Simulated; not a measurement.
# InP (F-43m) under uniaxial strain along [001], part 2 of 3

Wanted: the shifts of the zone-centre modes of InP (F-43m) with strain.

DFT LDA, scalar-relativistic, plane waves, PAW; PAW set soft_1.

So far. Step 3 (Tight relaxation): The forces vanish by symmetry and the pressure is 0.000 GPa, within the tolerances set. The cell now holds 24.73 Å³/atom.

The database entry behind the starting cell differs from later determinations by our own check (0.1 to 0.3 % short, probably kX units), so it need not match the best structure at ambient conditions.

In doubt: the program warns that the response may not be converged on this k-mesh (steps 4, 6), which bears on the force constants and all frequencies.

### Step 4. Modes at rest

The modes at rest are the reference of the series, and the response to a field gives the dielectric tensor and the Born charges.

Contents of input.yaml:

```yaml
crystal:
  lattice:
    - [0.0, 2.9134906291, 2.9134906291]
    - [2.9134906291, 0.0, 2.9134906291]
    - [2.9134906291, 2.9134906291, 0.0]
  atoms:
    - { symbol: P, position: [0.75, 0.75, 0.75] }
    - { symbol: In, position: [0.0, 0.0, 0.0] }
kpoints:
  mp_grid: { grid: [20, 20, 20] }
hamiltonian:
  xc: lda
  pseudopotentials: { kind: paw, paw: { folder: soft_1 }, xc_functional: pbe }
scf:
  occupations: { method: fixed }
output:
  eigenvalues: true
phonons:
  method: dfpt
  dielectric: true
  rigid_motions: translations
```

Command:

```
dft run input.yaml --threads 4 --pin off --max-ram 10240MiB --backend cpu --events-out ev --progress --plain --runs-dir out
```

Numbers of over 12 decimals in the logs are rounded to 6 here.

Output:

```text
[...]
Crystal: 2 atoms, lattice volume = 49.462 Å³
Basis set: ecut = 420 eV, 941 PW (Γ), exchange–correlation on 60×60×60 points (8 copies of the dense FFT grid, shifted against one another)
Bands: 13, of which v1, the nominal top of the filled ones, is band 9 counted from 1 (8 counted from 0)
Symmetry: 24 space group operations
k-points: 1166 of 8000 (irreducible under 4 space group operations, time reversal used)
[...]
SCF iter   1: F=—  HF=-6183.863573 eV  |F-HF|=—  |Δ(HF+E_count)|=         —  Δρ=3.30e-2  dr2=7.93e-1  ethr=3.10e-3  ⟨swp⟩=5.0  Hψ=80860  notcnv=0  defer=2208
[...]
SCF iter   8: F=-6183.604890 eV  HF=-6183.604890 eV  |F-HF|=8.19e-12  |Δ(HF+E_count)|=  6.51e-10  Δρ=1.32e-7  dr2=1.28e-11  ethr=1.00e-12  ⟨swp⟩=10.6  Hψ=115005  notcnv=0
SCF 1 converged in 8 iterations: F = -6183.604890 eV  dr2 = 1.28e-11
[...]
NSCF: frozen V_eff on 1 k-points
DFPT response loops at Γ: preconditioner auto → none (the input reference at scf.mixing.eps_inf says where Resta's filter doesn't serve); β = 0.50; Broyden in place of MSR1
── the response to a field inside a basis, on 22×22×22 k-points: an SCF that follows is theirs, and a resumed run solves both again ──
Bands: 10, of which v1, the nominal top of the filled ones, is band 9 counted from 1 (8 counted from 0)
k-points: 1012
[...]
Eigensolver: Dense (1012 Hₖ)
SCF iter   1: F=—  HF=-6183.602693 eV  |F-HF|=—  |Δ(HF+E_count)|=         —  Δρ=6.44e-5  dr2=3.59e-7  ethr=1.00e-1
[...]
SCF iter   3: F=-6183.602694 eV  HF=-6183.602694 eV  |F-HF|=1.09e-8  |Δ(HF+E_count)|=   5.16e-8  Δρ=4.51e-6  dr2=9.47e-9  ethr=5.86e-10
SCF 1 converged in 3 iterations: F = -6183.602694 eV  dr2 = 9.47e-9
[...]
WARN: field response: ε∞ stands inside a basis, on 22×22×22 points; the force constants stand on the 20×20×20 k-mesh, whose period is 11.28 times the interband length at k = (0.0000, 0.0000, 0.0000), direct gap 0.575 eV, under 14: take them and everything formed from them as unconverged, and compare with a denser kpoints.mp_grid
SCF converged after 8 iterations
Free energy (F): -6183.604890 eV
[...]
Internal energy: -6183.604890 eV  (E = F + TS)
E sigma→0 (E₀):  -6183.604890 eV
Fermi energy:    6.998179 eV
[...]
--- Band table (eV; the first three rows and the last of 1166) ---
  k-point 0: bands = [... 5 lower, -4.6804, 6.9982, 6.9982, 6.9982, 7.5732, 10.9565, 10.9565, 10.9565]
  k-point 1: bands = [... 5 lower, -4.6504, 6.5149, 6.9632, 6.9632, 7.9614, 10.9601, 11.0086, 11.0086]
  k-point 2: bands = [... 5 lower, -4.5613, 5.7763, 6.8665, 6.8665, 8.3969, 11.0254, 11.1505, 11.1505]
  k-point 1165: bands = [... 5 lower, -2.0901, 1.1991, 3.9204, 3.9445, 11.1799, 11.3334, 12.4454, 13.0425]
--- Phonons (Γ-DFPT): 2 representative perturbations + reference, on 1166 of 8000 k-points (Σ response iterations 6) ---
  k mesh reduced under 4 symmetry operations, with k and −k counted as one. Each operation leaves every solved perturbation unchanged. A smaller set is not considered because the run solves the response to a homogeneous field
  ASR residual: 1.133e-4 → 0.000e0 eV/Å²; symmetrization residual: 3.233e-6 eV/Å²
  ASR residual per site (eV/Å²): 1.13e-4 3.98e-5
  Γ frequencies (cm⁻¹): 0.00 0.00 0.00 303.62 303.62 303.62
  ε∞ (high-frequency dielectric tensor):
       11.644464    -0.000000     0.000000
       -0.000000    11.644464     0.000000
        0.000000     0.000000    11.644464
  ε⁰ (static dielectric tensor: ions relaxed, cell fixed):
       14.330477     0.000000     0.000000
        0.000000    14.330477     0.000000
        0.000000     0.000000    14.330477
  ε⁰ − ε∞ (ionic part):
        2.686013     0.000000     0.000000
        0.000000     2.686013     0.000000
        0.000000     0.000000     2.686013
  softest optical mode at Γ: 303.62 cm⁻¹; the repairs (sum rule, projections) moved no ω² at Γ by more than (1.08 cm⁻¹)²
  Born effective charges Z* (e; rows j = field, columns β = displacement):
    site 0:
        -2.46400   -0.00000   -0.00000
        -0.00000   -2.46400   -0.00000
        -0.00000   -0.00000   -2.46400
    site 1:
         2.46400    0.00000    0.00000
         0.00000    2.46400    0.00000
         0.00000    0.00000    2.46400
  Z* charge neutrality: 6.077e-4 e pre-enforcement
  solved inside a basis spanned on kpoints, on 22×22×22 k-points transformed towards the longest dipole: ε∞ is read to err by 3.4e-2, Z* by 1.4e-2 e (field_mesh: kpoints solves on kpoints); Z* is corrected for what the basis lacks
  optical modes at Γ without the LO–TO term, one row a degenerate level:
      ω (cm⁻¹)  modes    IR ((D/Å)²/amu)
        303.62      3            17.2263
  optical modes at Γ + LO–TO along q̂ = [1.0000, 0.0000, 0.0000]:
      ω (cm⁻¹)  modes    IR ((D/Å)²/amu)
        303.62      2            11.4842
        336.82      1             5.7421
  optical modes at Γ + LO–TO along q̂ = [0.0000, 1.0000, 0.0000]:
      ω (cm⁻¹)  modes    IR ((D/Å)²/amu)
        303.62      2            11.4842
        336.82      1             5.7421
  optical modes at Γ + LO–TO along q̂ = [0.0000, 0.0000, 1.0000]:
      ω (cm⁻¹)  modes    IR ((D/Å)²/amu)
        303.62      2            11.4842
        336.82      1             5.7421
```

Elapsed: 2.1 min, on 4 threads of Arm Neoverse V2, shared host; peak memory 3.1 GiB; 8.1 min of CPU time.

Reading the cycles: dr2 is the Hartree energy of the density residual (eV), the measure of convergence; HF is the Harris–Foulkes estimate of the energy, which meets the free energy F at convergence.

Numbers from this step:

| Quantity | Value |
| --- | --- |
| sum-rule residual before enforcement | 1.13e-4 eV/Å² |
| miss of the charge sum rule | 6.08e-4 e |
| estimated error of the dielectric tensor | 0.03444 |
| estimated error of the Born charges | 0.01413 e |
| point group | -43m |
| highest optical mode at the zone centre (no LO-TO term) | 303.6 cm⁻¹ |
| lowest optical zone-centre mode | 303.6 cm⁻¹ |
| mean high-frequency dielectric constant | 11.64 |
| largest Born charge (third of the trace) | -2.464 e |
| mean static dielectric constant | 14.33 |
| top of the zone-centre spectrum with the field | 336.8 cm⁻¹ |

Without the LO-TO term. Patterns of degenerate modes are one choice out of their space. Modes at Γ, with each element's share of the kinetic energy:

```csv
mode,frequency (cm⁻¹),symmetry,P %,In %
1,0.0,acoustic,21,79
2,0.0,acoustic,21,79
3,0.0,acoustic,21,79
4,303.6,T2,79,21
5,303.6,T2,79,21
6,303.6,T2,79,21
```

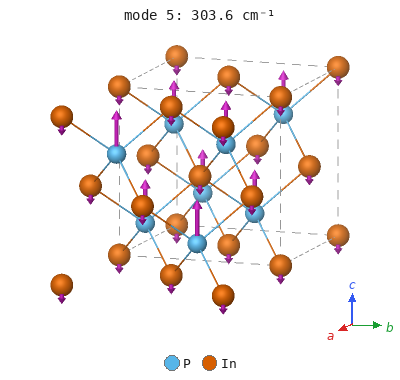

Displacement patterns of mode 5 at Γ; arrows are exaggerated. Bonds to atoms that aren't drawn are left out. 2×1×1 conventional cells are drawn. Some periodic images of atoms are drawn too.

Optical modes at the zone centre, without and with the macroscopic field of the longitudinal modes; each column is sorted by frequency, so a row need not hold one and the same mode. Modes with and without the field, by row:

```csv
rank among optical modes,no field (cm⁻¹),"q along (1, 0, 0) (cm⁻¹)"
1,303.6,303.6
2,303.6,303.6
3,303.6,336.8
```

Born charge (rows field, columns displacement) (e), principal values of the symmetric part by kind of site:

```csv
atom,atoms with these values,low,middle,high,mean
P1,1,-2.46,-2.46,-2.46,-2.46
In2,1,2.46,2.46,2.46,2.46
```

In full for P1:

```
-2.46  0.00  0.00
 0.00 -2.46  0.00
 0.00  0.00 -2.46
```

High-frequency dielectric tensor:

```
11.64  0.00  0.00
 0.00 11.64  0.00
 0.00  0.00 11.64
```

Static dielectric tensor (ions relaxed, fixed cell):

```
14.33  0.00  0.00
 0.00 14.33  0.00
 0.00  0.00 14.33
```

Transverse modes. Lines of the infrared spectrum (strongest = 100):

```csv
position (cm⁻¹),label,relative intensity
304,T2,100
```

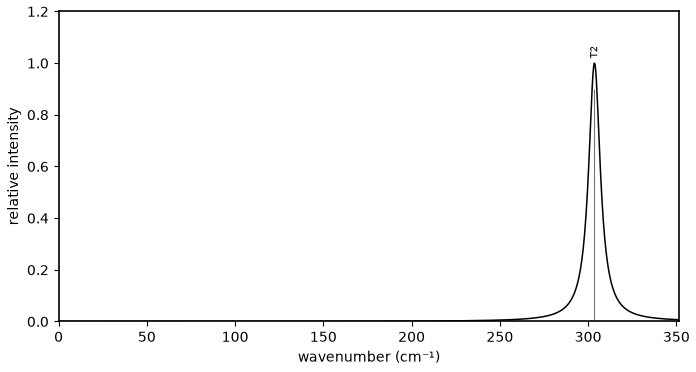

The infrared spectrum, broadened with Lorentzians of width 8 cm⁻¹; bars mark the lines.

Before it was imposed, the acoustic sum rule was missed by 1.1e-4 eV/Å² and the charge sum rule by 6.1e-4 e. Small misses are needed for a sound result but don't prove that mesh and cutoff are converged. The lowest optical mode is real, 304 cm⁻¹.

The log warns of the k mesh: “the force constants stand on the 20×20×20 k-mesh, whose period is 11.28 times the interband length at k = (0.0000, 0.0000, 0.0000), direct gap 0.575 eV, under 14: take them and everything formed from them as unconverged”. So the frequencies of this run count as unconverged too.

### Step 5. A member of the series: uniaxial strain of +2 % along [001]

The cell takes a uniaxial strain of +2 % along [001]. The strained length and the angles are held, while the rest of the cell and the atoms relax.

input.yaml, the sections that differ from step 4:

```yaml
crystal:
  lattice:
    - [0.0, 2.9031408859, 2.9717604417]
    - [2.9031408859, 0.0, 2.9717604417]
    - [2.9031408859, 2.9031408859, 0.0]
  atoms:
    - { symbol: P, position: [0.75, 0.75, 0.75] }
    - { symbol: In, position: [0.0, 0.0, 0.0] }
  conventional_axes: [[-1, 1, 1], [1, -1, 1], [1, 1, -1]]
scf:
  occupations: { method: gaussian, width: 0.02 }
output:
  forces: true
  stress: true
  eigenvalues: true
relax:
  adjacent_minimum: "off"
  f_tol: 0.001
  max_steps: 60
  cell: { stress_tol: 0.01, fix: [c, angles] }
# kpoints, hamiltonian: as in step 4
# phonons: removed
```

Output:

```text
[...]
Crystal: 2 atoms, lattice volume = 50.093 Å³
Basis set: ecut = 420 eV, 949 PW (Γ)
Bands: 13, of which v1, the nominal top of the filled ones, is band 9 counted from 1 (8 counted from 0)
Symmetry: 8 space group operations
[...]
k-points: 641 of 8000 (time reversal used)
[...]
k-point 640: bands = [... 5 lower, -2.3032, 0.8867, 4.6318, 4.6318, 8.6086, 9.2031, 15.8034, 16.4307]
--- Relaxed structure (3 steps of the walk, 3 accepted, 1 SCFs on fresh bases) ---
[...]
cell:  # Å, volume = 49.7443 Å³
    - [0, 2.893010, 2.9717604417]
    - [2.893010, 0, 2.9717604417]
    - [2.893010, 2.893010, 0]
  atoms:
    - { symbol: P, position: [0.750000, 0.750000, 0.750000] }
    - { symbol: In, position: [0, 0, 0] }
[key lines of the parts left out:]
SCF converged after 7 iterations
Free energy (F): -6183.601125 eV
Fermi energy:    7.217105 eV
P = ⅓ Tr σ = -0.4175 GPa (-4.175 kbar)
```

Elapsed: 40 s, on 4 threads; peak memory 0.79 GiB.

The steps of the relaxation:

```csv
step,energy less that of the first step (eV),largest force component (eV/Å),pressure (GPa),volume (Å³)
1,0.0000,0.0000,-0.89,50.09
2,-0.0006,0.0000,-0.37,49.71
3,-0.0006,0.0000,-0.42,49.74
4*,-0.0006,0.0000,-0.42,49.74
```

Relaxation steps marked * repeat the geometry before them on a plane-wave basis chosen anew for their cell, so energy and pressure can jump there.

Forces are held to the 8 operations that the run works with; a distortion that breaks them can't arise in this run.

```csv
"conventional cell, symmetrised",before,after,change
a (Å),4.106,4.091,-0.3 %
b (Å),4.106,4.091,-0.3 %
c (Å),5.944,5.944,+0.0 %
volume (Å³/atom),25.05,24.87,-0.7 %
```

The relaxed structure:

```cif
data_structure
_symmetry_space_group_name_H-M 'P 1'
_symmetry_Int_Tables_number 1
_cell_length_a 4.1474
_cell_length_b 4.1474
_cell_length_c 4.0913
_cell_angle_alpha 60.446
_cell_angle_beta 60.446
_cell_angle_gamma 59.108
_cell_volume 49.74
loop_
_atom_site_label
_atom_site_type_symbol
_atom_site_fract_x
_atom_site_fract_y
_atom_site_fract_z
_atom_site_occupancy
P1 P 0.75000 0.75000 0.75000 1
In2 In 0.00000 0.00000 0.00000 1
```

This step gave:

| Quantity | Value |
| --- | --- |
| pressure | -0.4175 GPa |
| gap on the k-mesh | 0.4958 eV |
| volume per atom | 24.87 Å³ |

The forces vanish by symmetry.

### Step 6. Zone-centre modes of the member: uniaxial strain of +2 % along [001]

The zone-centre modes follow for uniaxial strain of +2 % along [001], with the response to a field.

input.yaml, the sections that differ from step 5:

```yaml
crystal:
  lattice:
    - [0.0, 2.8930095274, 2.9717604417]
    - [2.8930095274, 0.0, 2.9717604417]
    - [2.8930095274, 2.8930095274, 0.0]
  atoms:
    - { symbol: P, position: [0.75, 0.75, 0.75] }
    - { symbol: In, position: [0.0, 0.0, 0.0] }
scf:
  occupations: { method: fixed }
output:
  eigenvalues: true
phonons:
  method: dfpt
  dielectric: true
  rigid_motions: translations
# kpoints, hamiltonian: as in step 5
# relax: removed
```

Output:

```text
[...]
Crystal: 2 atoms, lattice volume = 49.744 Å³
Basis set: ecut = 420 eV, 949 PW (Γ), exchange–correlation on 60×60×60 points (8 copies of the dense FFT grid, shifted against one another)
Bands: 13, of which v1, the nominal top of the filled ones, is band 9 counted from 1 (8 counted from 0)
Symmetry: 8 space group operations
k-points: 4004 of 8000 (irreducible under 1 space group operation, time reversal used)
[...]
SCF iter   1: F=—  HF=-6183.857161 eV  |F-HF|=—  |Δ(HF+E_count)|=         —  Δρ=3.27e-2  dr2=7.87e-1  ethr=3.10e-3  ⟨swp⟩=5.0  Hψ=277527  notcnv=0  defer=7726
[...]
SCF iter   8: F=-6183.601125 eV  HF=-6183.601125 eV  |F-HF|=6.37e-12  |Δ(HF+E_count)|=  6.70e-10  Δρ=1.30e-7  dr2=1.25e-11  ethr=1.00e-12  ⟨swp⟩=10.6  Hψ=395170  notcnv=0
SCF 1 converged in 8 iterations: F = -6183.601125 eV  dr2 = 1.25e-11
[...]
Bands: 10, of which v1, the nominal top of the filled ones, is band 9 counted from 1 (8 counted from 0)
k-points: 2783
[...]
Eigensolver: Dense (2783 Hₖ)
SCF iter   1: F=—  HF=-6183.599303 eV  |F-HF|=—  |Δ(HF+E_count)|=         —  Δρ=6.65e-5  dr2=4.13e-7  ethr=1.00e-1
[...]
SCF iter   3: F=-6183.599303 eV  HF=-6183.599304 eV  |F-HF|=1.21e-8  |Δ(HF+E_count)|=   7.05e-8  Δρ=4.75e-6  dr2=1.06e-8  ethr=6.70e-10
SCF 1 converged in 3 iterations: F = -6183.599303 eV  dr2 = 1.06e-8
[...]
SCF converged after 8 iterations
Free energy (F): -6183.601125 eV
[...]
Internal energy: -6183.601125 eV  (E = F + TS)
E sigma→0 (E₀):  -6183.601125 eV
Fermi energy:    6.968918 eV
[...]
--- Band table (eV; the first three rows and the last of 4004) ---
  k-point 0: bands = [... 5 lower, -4.7124, 6.8332, 6.9689, 6.9689, 7.4647, 10.8731, 10.8731, 10.9162]
  k-point 1: bands = [... 5 lower, -4.6827, 6.4274, 6.8484, 6.9358, 7.8615, 10.8743, 10.9257, 10.9677]
  k-point 2: bands = [... 5 lower, -4.5944, 5.6960, 6.7445, 6.8442, 8.2987, 10.9277, 11.0699, 11.1119]
  k-point 4003: bands = [... 5 lower, -2.9212, 1.0254, 5.8260, 6.0086, 8.2479, 11.5468, 11.7210, 13.8532]
[...]
k mesh reduced under 1 symmetry operation, with k and −k counted as one. Each operation leaves every solved perturbation unchanged. A smaller set is not considered because the run solves the response to a homogeneous field
  ASR residual: 1.167e-4 → 0.000e0 eV/Å²; symmetrization residual: 8.491e-6 eV/Å²
  ASR residual per site (eV/Å²): 1.17e-4 3.40e-5
  Γ frequencies (cm⁻¹): 0.00 0.00 0.00 299.91 299.91 303.38
  ε∞ (high-frequency dielectric tensor):
       11.801506     0.000000     0.000000
        0.000000    11.801506     0.000000
        0.000000     0.000000    11.810446
  ε⁰ (static dielectric tensor: ions relaxed, cell fixed):
       14.488886     0.000000     0.000000
        0.000000    14.488886     0.000000
        0.000000     0.000000    14.664510
  ε⁰ − ε∞ (ionic part):
        2.687379     0.000000     0.000000
        0.000000     2.687379     0.000000
        0.000000     0.000000     2.854064
[...]
Born effective charges Z* (e; rows j = field, columns β = displacement):
    site 0:
        -2.44147    0.00000    0.00000
         0.00000   -2.44147   -0.00000
        -0.00000   -0.00000   -2.54517
    site 1:
         2.44147    0.00000    0.00000
         0.00000    2.44147    0.00000
         0.00000    0.00000    2.54517
  Z* charge neutrality: 7.485e-4 e pre-enforcement
[...]
optical modes at Γ without the LO–TO term, one row a degenerate level:
      ω (cm⁻¹)  modes    IR ((D/Å)²/amu)
        299.91      2            11.2752
        303.38      1             6.1267
  optical modes at Γ + LO–TO along q̂ = [1.0000, 0.0000, 0.0000]:
      ω (cm⁻¹)  modes    IR ((D/Å)²/amu)
        299.91      1             5.6376
        303.38      1             6.1267
        332.31      1             5.6376
  optical modes at Γ + LO–TO along q̂ = [0.0000, 1.0000, 0.0000]:
      ω (cm⁻¹)  modes    IR ((D/Å)²/amu)
        299.91      1             5.6376
        303.38      1             6.1267
        332.31      1             5.6376
  optical modes at Γ + LO–TO along q̂ = [0.0000, 0.0000, 1.0000]:
      ω (cm⁻¹)  modes    IR ((D/Å)²/amu)
        299.91      2            11.2752
        338.06      1             6.1267
```

Run time: 9.6 min. Hardware: 4 threads; peak memory 7.5 GiB; 37 min of CPU time.

Numbers from this step:

- sum-rule residual before enforcement: 1.17e-4 eV/Å²
- miss of the charge sum rule: 7.48e-4 e
- estimated error of the dielectric tensor: 0.03500
- estimated error of the Born charges: 0.01496 e
- point group: -42m
- highest optical mode at the zone centre (no LO-TO term): 303.4 cm⁻¹
- lowest optical zone-centre mode: 299.9 cm⁻¹
- mean high-frequency dielectric constant: 11.80
- largest Born charge (third of the trace): -2.476 e
- mean static dielectric constant: 14.55
- top of the zone-centre spectrum with the field: 338.1 cm⁻¹

Without the LO-TO term. Patterns of degenerate modes are one choice out of their space. The modes at Γ (shares of kinetic energy by element, %):

```csv
mode,frequency (cm⁻¹),symmetry,P %,In %
1,0.0,acoustic,21,79
2,0.0,acoustic,21,79
3,0.0,acoustic,21,79
4,299.9,E,79,21
5,299.9,E,79,21
6,303.4,B2,79,21
```

Transverse modes. Lines of the infrared spectrum (strongest = 100):

```csv
position (cm⁻¹),label,relative intensity
300,E,100
303,B2,54
```

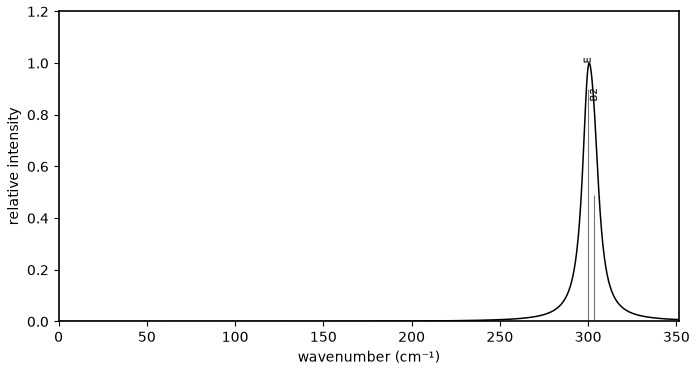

The infrared spectrum, broadened with Lorentzians of width 8 cm⁻¹; bars mark the lines.

Without the LO-TO term the lowest optical mode is real, 300 cm⁻¹, and the highest lies at 303.4 cm⁻¹.

The log warns of the k mesh: “the force constants stand on the 20×20×20 k-mesh, whose period is 10.56 times the interband length at k = (0.0000, 0.0000, 0.0000), direct gap 0.496 eV, under 14: take them and everything formed from them as unconverged”. So the frequencies of this run count as unconverged too.

(Part 2 of 3 ends here.)

[Logs are printed without paths, hosts, clocks, repeated set-up lines and the standing remarks that a program may print on its own settings, such as how far it seeks lower states.]

[Hosts, paths, dates, database ids (printed as entryN), source tags and the programs' standing remarks are cut or masked in the printed files.]
